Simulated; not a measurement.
**Run report: B₈N₇ (charge +3), single-point calculation**

System: B₈N₇ (defect cell, 15 atoms in the cell, total charge +3).
Method: DFT PBE, scalar-relativistic, plane waves, PAW, PAW set soft_1, no spin polarisation.

The structure derives from a Materials Project entry. Figures and captions count atoms from 1; the log counts them from 0 in places.

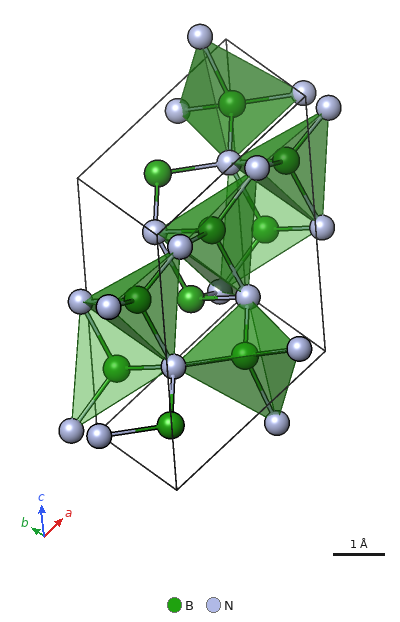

Figure 1. The structure as given in the input (polyhedral view of the cell of the calculation, seen slightly off an axis; polyhedra are completed across the faces of the cell).

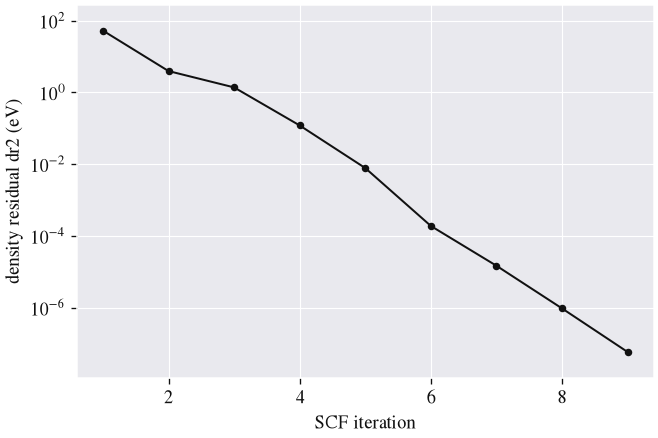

Figure 2. Convergence of the self-consistent field: density residual dr2 against the SCF iteration. The residual falls at every step.

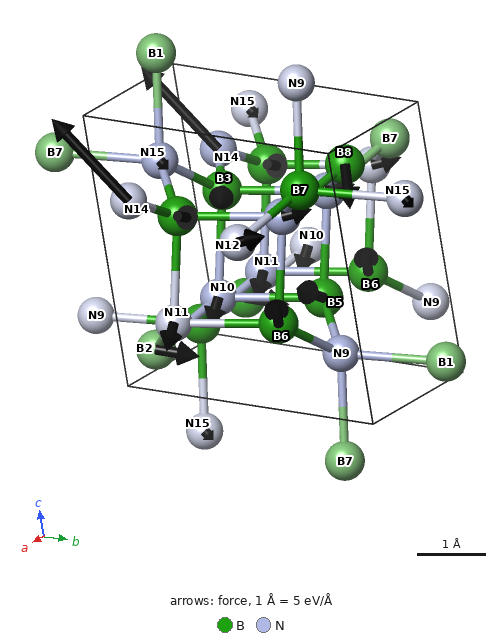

Figure 3. Forces on the atoms as black arrows (ball-and-stick view of the cell of the calculation, seen slightly off an axis; neighbours outside the cell are drawn fainter; atoms are numbered from 1 in the order of the input); the smallest are left out. The largest act on N14 (8.33 eV/Å); B5, B6 (3.69 eV/Å); B2, B8 (3.37 eV/Å); B3, B4 (3.08 eV/Å). The geometry is not a stationary point of this energy.

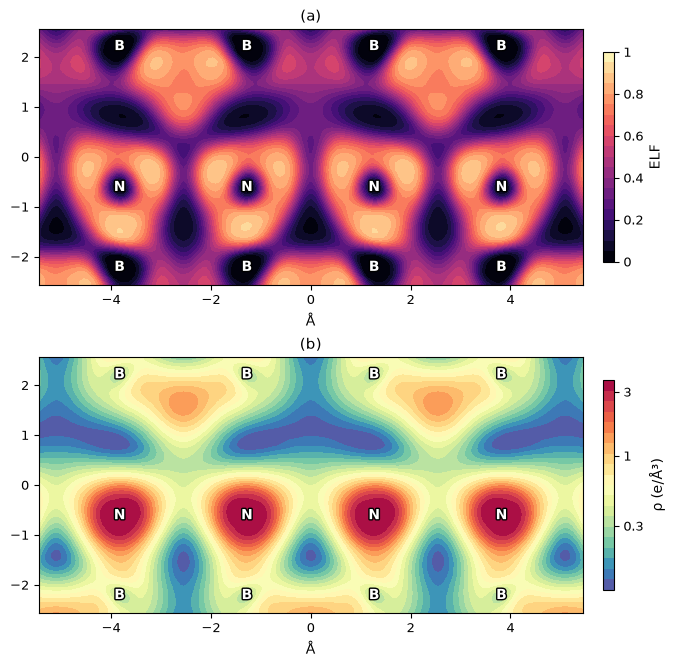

Figure 4. (a) ELF; (b) valence pseudo-density on the (010) plane of the calculation cell. B–N (1.60 Å): the density is about 1.3 e/Å³ at the midpoint; the ELF peaks at about 0.90 between the atoms (a polar covalent bond). Away from the nuclei the density in this plane falls to 0.1 e/Å³ at its lowest. In a PAW calculation such maps are meaningful between the atoms, not at the nuclei.

The input and output of the run follow.

**The input**
```yaml
crystal:
  lattice:
    - [0.0, 0.0, -5.0982823342]
    - [4.4227374162, 0.0, -2.5491411671]
    - [0.0, -4.4227374162, -2.5491411671]
  atoms:
    - { symbol: B, position: [0.5757144903, 0.1742855097, 0.1742855097] }
    - { symbol: B, position: [0.0757144903, 0.1742855097, 0.1742855097] }
    - { symbol: B, position: [0.5, 0.3257144903, 0.6742855097] }
    - { symbol: B, position: [0.0, 0.3257144903, 0.6742855097] }
    - { symbol: B, position: [0.5, 0.6742855097, 0.3257144903] }
    - { symbol: B, position: [0.0, 0.6742855097, 0.3257144903] }
    - { symbol: B, position: [0.9242855097, 0.8257144903, 0.8257144903] }
    - { symbol: B, position: [0.4242855097, 0.8257144903, 0.8257144903] }
    - { symbol: "N", position: [0.75, 0.8126165678, 0.1873834322] }
    - { symbol: "N", position: [0.6873834322, 0.3126165678, 0.3126165678] }
    - { symbol: "N", position: [0.1873834322, 0.3126165678, 0.3126165678] }
    - { symbol: "N", position: [0.3126165678, 0.6873834322, 0.6873834322] }
    - { symbol: "N", position: [0.8126165678, 0.6873834322, 0.6873834322] }
    - { symbol: "N", position: [0.25, 0.2342292902, 0.7657707098] }
    - { symbol: "N", position: [0.75, 0.1873834322, 0.8126165678] }
total_charge: 3
basis:
  ecutwfc: 420
kpoints:
  mp_grid: { grid: [6, 6, 6] }
hamiltonian:
  xc: pbe
  pseudopotentials: { kind: paw, paw: { folder: soft_1 } }
scf:
  occupations: { method: gaussian, width: 0.05 }
output:
  forces: true
  stress: true
  eigenvalues: true
  write_density: true
  write_potential: true
  elf: true
  volumetric_format: npy
```

Run as:
```bash
dft run input.yaml --threads 4 --pin off --max-ram 8192MiB --backend cpu --events-out ev --progress --plain --runs-dir out
```

**Output**
```
Engine: dft, x86_64-unknown-linux-gnu
Pseudopotentials: kind: paw
Pseudopotential: B, paw, valence charge 3, recommended cutoff 420 eV (normal), [file]
Pseudopotential: N, paw, valence charge 5, recommended cutoff 420 eV (normal), [file]
Functional definition: PBE
  parameter kappa = 0.804
  parameter beta = 0.06672455060314922
  exchange = pbe_x(kappa = kappa, mu = beta*pi^2/3)
  correlation = pbe_c(beta = beta)
Crystal: 15 atoms, lattice volume = 99.725 Å³
Basis set: ecut = 420 eV, 1945 PW (Γ), exchange–correlation on 72×72×72 points (8 copies of the dense FFT grid, shifted against one another)
Bands: 43, of which v1, the nominal top of the filled ones, is band 28 counted from 1 (27 counted from 0)
Symmetry: 4 space group operations
Space group: Imm2 (ITA 44), of the structure as read, at distance tolerance 4.6e-5 Å
k-points: 46 of 216 (time reversal used)
Non-local potential: B, projectors of the file, l = 0: 2, l = 1: 2, l = 2: 1
Non-local potential: N, projectors of the file, l = 0: 2, l = 1: 2, l = 2: 1
PAW form: soft (Blöchl's): semilocal exchange-correlation on the pseudo side does not see the compensation charge
PAW one-centre angular grid: B, 110 points (default); XC on 64 Gauss nodes
PAW one-centre angular grid: N, 110 points (default); XC on 64 Gauss nodes
Initial density: superposition of atomic densities (chi_scale 0.1, normalization cell, long waves kept (reshape's long-wave potential 0.09 eV rms))
Initial wavefunctions: pseudopotential atomic-orbital guess
Functional: x = pbe(κ = 0.804, μ = 0.2195149727645171), c = pbe(β = 0.06672455060314922)
SCF iter   1: F=—  HF=-3988.331428 eV  |F-HF|=—  |Δ(HF+E_count)|=         —  Δρ=2.08e-1  dr2=5.29e1  ethr=3.10e-3  ⟨swp⟩=6.0  Hψ=8166  notcnv=0  defer=205
preconditioner: auto → Resta (q_TF=auto, 2.478 Å⁻¹)  ε∞=3.8  [insulator: Δε(μ)=0.258 eV  Ē_g=16.681 eV  σ=0.050 eV  W_gap=1.00  n_scr=18 (ndim 8)  ℏωp=27.8 eV  f_vac=0.000  D(μ)=0.00/eV (n_scr^D=0)  ε∞_Penn≈3.8]
SCF iter   2: F=—  HF=-3974.858748 eV  |F-HF|=—  |Δ(HF+E_count)|=    1.35e1  Δρ=7.52e-2  dr2=3.94e0  ethr=3.10e-3  ⟨swp⟩=3.6  Hψ=4464  notcnv=0  defer=501
preconditioner: auto → Kerker (q_TF=auto, 2.478 Å⁻¹)  [metal: Δε(μ)=0.026 eV  Ē_g=15.231 eV  σ=0.050 eV  W_gap=0.27  n_scr=18 (ndim 8)  ℏωp=27.8 eV  f_vac=0.000  D(μ)=2.51/eV (n_scr^D=16)]
SCF iter   3: F=—  HF=-3974.240862 eV  |F-HF|=—  |Δ(HF+E_count)|=   6.18e-1  Δρ=4.12e-2  dr2=1.38e0  ethr=3.10e-3  ⟨swp⟩=2.7  Hψ=2660  notcnv=0  defer=484
SCF iter   4: F=—  HF=-3973.969473 eV  |F-HF|=—  |Δ(HF+E_count)|=   2.71e-1  Δρ=1.06e-2  dr2=1.20e-1  ethr=2.46e-3  ⟨swp⟩=2.9  Hψ=2645  notcnv=0  defer=479
SCF iter   5: F=—  HF=-3973.964310 eV  |F-HF|=—  |Δ(HF+E_count)|=   5.16e-3  Δρ=2.40e-3  dr2=7.78e-3  ethr=2.13e-4  ⟨swp⟩=3.0  Hψ=3257  notcnv=0  defer=473
SCF iter   6: F=—  HF=-3973.965932 eV  |F-HF|=—  |Δ(HF+E_count)|=   1.62e-3  Δρ=3.58e-4  dr2=1.89e-4  ethr=1.39e-5  ⟨swp⟩=2.7  Hψ=2938  notcnv=0  defer=473
SCF iter   7: F=—  HF=-3973.966008 eV  |F-HF|=—  |Δ(HF+E_count)|=   7.58e-5  Δρ=9.69e-5  dr2=1.47e-5  ethr=3.38e-7  ⟨swp⟩=2.1  Hψ=2653  notcnv=0  defer=473
SCF iter   8: F=—  HF=-3973.966035 eV  |F-HF|=—  |Δ(HF+E_count)|=   2.74e-5  Δρ=2.98e-5  dr2=9.50e-7  ethr=2.63e-8  ⟨swp⟩=2.3  Hψ=2800  notcnv=0  defer=473
SCF iter   9: F=-3973.966035 eV  HF=-3973.966035 eV  |F-HF|=7.71e-9  |Δ(HF+E_count)|=   3.35e-7  Δρ=6.64e-6  dr2=5.79e-8  ethr=1.79e-10  ⟨swp⟩=18.0  Hψ=17339  notcnv=0
SCF 1 converged in 9 iterations: F = -3973.966035 eV  dr2 = 5.79e-8
  greatest PAW one-centre occupation: 0.812 electrons in one spin orbital (limit 2), on the N atom at site 13 (counted from 0), in its partial waves of l = 0
SCF converged after 9 iterations
Free energy (F): -3973.966035 eV
Harris-Foulkes:  -3973.966035 eV  (|F-HF|=7.71e-9)
Internal energy: -3973.963309 eV  (E = F + TS)
E sigma→0 (E₀):  -3973.964672 eV
Entropy (-TS):   -0.002726 eV (-0.182 meV/atom)
Fermi energy:    8.379622 eV
--- Per-component energies (eV) ---
  E_band       = 84.437239
  E_kinetic    = 1240.501744
  E_local      = -1459.773638  (includes V_loc(G=0)·N_el)
  E_nonlocal   = 301.352923
  E_hartree    = 475.385062
  E_xc         = -641.941531
  E_vxc        = -788.684394  (∫ρ·V_xc dr)
  E_paw        = -1518.781613  (= ΣΔE_a)
  E_vpaw       = -159.733190  (= ΣTr[D̂ρ^β])
  E_aug_tail   = 0.006528  (compensation charges beyond the density's cutoff)
  E_ewald      = -2370.712785
  E_smearing   = -0.002726  (= −TS)
  E_closure    = 0.000000  (closes the sum)
  E_deformation_potential = 55.776495  (in the stress; not in F)
  Σ components = -3973.966035   (vs F -3973.966035, Δ=0.00e0)
--- Forces (eV/Å), atoms counted from 1 ---
  atom   1  B     -0.45432161    -0.35100651     0.00000000
  atom   2  B      3.34609252     0.38687824     0.00000000
  atom   3  B      0.63759595     0.63759595    -2.94928306
  atom   4  B      0.63759595     0.63759595     2.94928306
  atom   5  B     -1.16958898    -1.16958898    -3.30222765
  atom   6  B     -1.16958898    -1.16958898     3.30222765
  atom   7  B     -0.35100651    -0.45432161     0.00000000
  atom   8  B      0.38687824     3.34609252     0.00000000
  atom   9  N      0.21863693     0.21863693     0.00000000
  atom  10  N     -0.61010087     2.18394084    -0.24023214
  atom  11  N     -0.61010087     2.18394084     0.24023214
  atom  12  N      2.18394084    -0.61010087    -0.24023214
  atom  13  N      2.18394084    -0.61010087     0.24023214
  atom  14  N     -5.88687279    -5.88687279     0.00000000
  atom  15  N      0.65682312     0.65682312     0.00000000
  max |Σ_I F_I| component: 7.62e-5 eV/Å
--- Stress (GPa, compression-positive) ---
       15.267399       1.081684       0.000000
        1.081684      15.267399       0.000000
        0.000000       0.000000      25.318433
  P = ⅓ Tr σ = 18.6177 GPa (186.177 kbar)
--- Band table (eV; the first three rows and the last of 46) ---
  k-point 0: bands = ["-10.1112", "-6.7066", "-6.6450", "-6.5160", "-5.9779", "-5.3993", "-5.2681", "-0.4273", "-0.4126", "-0.2515", "0.6259", "1.0731", "1.1332", "2.5773", "3.1392", "4.1709", "4.3899", "4.6888", "4.9007", "5.9152", "6.4546", "6.4554", "7.0873", "7.1750", "7.3195", "7.8637", "8.3133", "8.4491", "9.6828", "12.9229", "15.0569", "15.1294", "16.0380", "16.2191", "16.6531", "17.0801", "17.1494", "17.7917", "17.8365", "18.1843", "18.3296", "18.7457", "18.9449"]
  k-point 1: bands = ["-9.9872", "-7.1065", "-6.6863", "-6.5562", "-5.9111", "-5.3157", "-5.2634", "-0.4193", "-0.2557", "-0.0603", "0.8773", "1.2852", "1.3748", "2.2242", "3.0659", "4.0024", "4.2824", "4.7593", "5.3899", "5.8885", "6.2881", "6.3911", "6.9350", "7.1312", "7.1771", "7.8129", "7.9256", "8.4652", "9.3191", "12.7210", "14.7500", "14.9676", "16.2010", "16.4943", "16.7671", "17.2560", "17.3363", "17.7269", "18.1972", "18.3948", "18.6252", "18.6265", "19.0902"]
  k-point 2: bands = ["-9.6455", "-7.8970", "-6.7630", "-6.4532", "-5.9120", "-5.2939", "-5.2603", "-0.2249", "0.1539", "0.2093", "1.1432", "1.5201", "1.7124", "2.3220", "3.2891", "3.3725", "4.3442", "4.8940", "5.4175", "5.4944", "6.0072", "6.3432", "6.6901", "6.9054", "7.2777", "7.5796", "7.7219", "8.0925", "8.9677", "12.1292", "14.1620", "14.7043", "16.1978", "16.8131", "17.3289", "17.6405", "17.9098", "17.9262", "18.4680", "18.8022", "19.0795", "19.1084", "19.3411"]
  k-point 45: bands = ["-8.7071", "-8.4507", "-7.6958", "-6.8781", "-5.6631", "-5.3488", "-5.1542", "0.6133", "0.6881", "1.1525", "1.1765", "2.0107", "2.0168", "2.8904", "3.4269", "3.5942", "3.9873", "4.1497", "4.3719", "5.1064", "5.6554", "5.8189", "6.0312", "6.5315", "7.2959", "7.3062", "7.7492", "8.0280", "8.8309", "12.2425", "12.5347", "13.8499", "16.7196", "16.9526", "18.0045", "18.0369", "18.3753", "18.5867", "18.8287", "19.2394", "19.3495", "19.6680", "20.1436"]
```

**Key numbers**

```csv
quantity,value
outcome,converged
electrons treated,56
free energy,−3973.9660 eV
Fermi energy,8.380 eV
gap on the k-point mesh,none (metallic)
pressure,18.62 GPa
largest force (length of the vector),8.325 eV/Å
hardware,"4 threads of AMD EPYC (Zen 3), 32 GiB of memory available, shared host"
wall time,11 s (CPU time 42 s)
peak memory,0.51 GiB
```
